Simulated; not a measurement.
# Electron bands of MoSe₂

MoSe₂, hexagonal, space group P6₃/mmc (No. 194), with a = 3.288 Å and c = 12.900 Å. The bands below were taken from a PBE calculation with spin–orbit coupling by the program (a plane-wave cutoff of 420 eV and 9 × 9 × 2 k-points). Dots are the computed points. Zero is the top of the valence band.

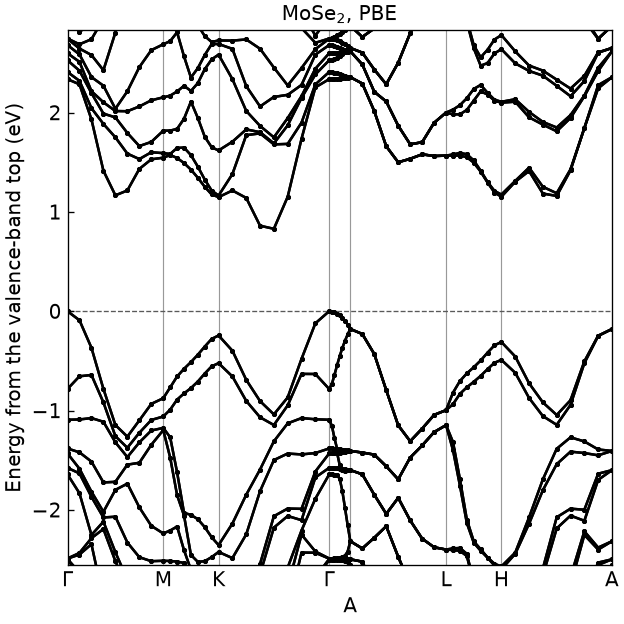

On the lines shown, the highest filled state is at Γ, the lowest empty one between K and Γ (about 50 % of the way from K). That makes an indirect gap of 0.83 eV. Vertical transitions start at 1.39 eV, at K. PBE as a rule gives too small a gap, so the measured one is probably larger.

| point | highest filled (eV) | lowest empty (eV) | difference (eV) |
| --- | --- | --- | --- |
| Γ | 0.00 | 2.34 | 2.34 |
| M | −0.88 | 1.55 | 2.42 |
| K | −0.24 | 1.15 | 1.39 |
| A | −0.18 | 2.36 | 2.54 |
| L | −1.00 | 1.57 | 2.56 |
| H | −0.31 | 1.15 | 1.46 |

Measured cost of the runs behind these results (PBE, spin-orbit, MoSe2, 6 atoms, k-mesh 9×9×2, cutoff 420 eV), all on 4 threads of Arm Neoverse V1, shared host:

| run | dense mesh | wall time |
| --- | --- | --- |
| SCF | – | 28 s |
| SCF, dense-mesh levels and bands, from a saved state | 12×12×4 | 2.9 min |
